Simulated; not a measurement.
# ³⁹K MAS NMR of KCNS at two fields

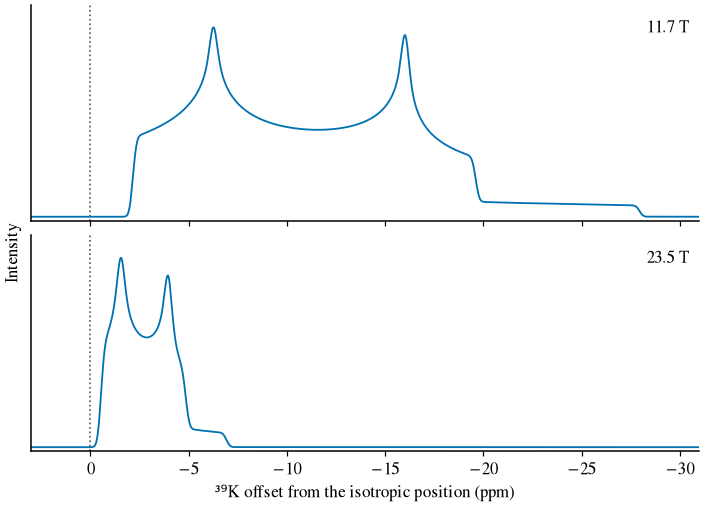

KCNS (space group Pbcm, No. 57). The field gradients at the nuclei come from a PBEsol calculation by the program. ³⁹K has spin 3/2. Drawn is its central transition under fast spinning, to second order in the quadrupolar coupling, with 0.34 ppm of broadening; dotted lines mark the isotropic shift.

```
site                           neighbours  atoms in the computed cell  C_Q (MHz)     η
   K  four N and four S at 2.98 to 3.42 Å                           4       0.49  0.26
```

One site gives one such line: its steps and horns come from crystallites in all orientations, not from several sites. The second-order effect pulls the line to the right of its isotropic position, the centre of gravity of K by 11.3 ppm at 11.7 T and by 2.8 ppm at 23.5 T. In ppm it falls with the square of the field, so the line also narrows by the same factor, 4.0.

Cost of the run (SCF and fields at the nuclei, PBEsol, KCSN, 16 atoms, k-mesh 3×3×3, cutoff 420 eV): 2.4 s of wall time on 4 threads of Arm Neoverse V2, shared host.
